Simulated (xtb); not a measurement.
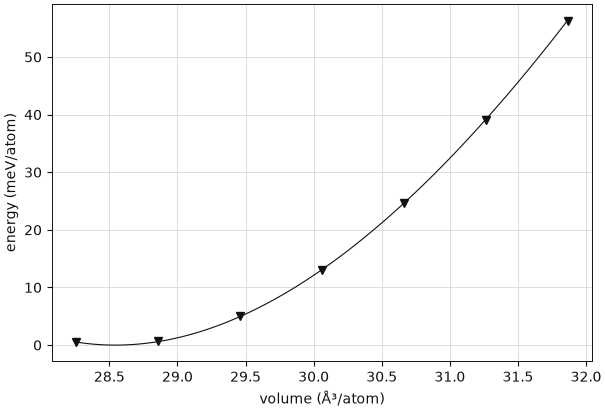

**Figure.** Energy against volume for InSe, space group P6_3/mmc (No. 194).

A third-order Birch–Murnaghan fit gives V0 = 28.54 Å³/atom, B0 = 57.3 GPa and B′ = 4.5. The energy rises from 0.52 meV/atom at volume 28.26 Å³/atom to 56.33 meV/atom at 31.86 Å³/atom.

How it was computed, with xtb 6.7.1: interatomic potential or force field; energies at scaled volumes of the given cell, shape and fractions fixed, counted from the fit's minimum, third-order Birch-Murnaghan fit.

```
   setting   value
    method  GFN-FF
potentials  GFN FF
```

Cell as given: a = 4.050 Å, b = 4.050 Å, c = 16.930 Å, α = 90.00°, β = 90.00°, γ = 120.00°; 8 atoms.

Note: periodic GFN-FF energy per atom depends on the supercell; shape and atomic fractions are frozen while scaling, which makes layered, chain and framework solids too stiff.

Cost: the xtb run behind this took 0.5 s of wall time on one thread of AMD EPYC 7R43 (Zen 3). Launch command: `xtb POSCAR --gfnff --grad`. The host was shared with other jobs.
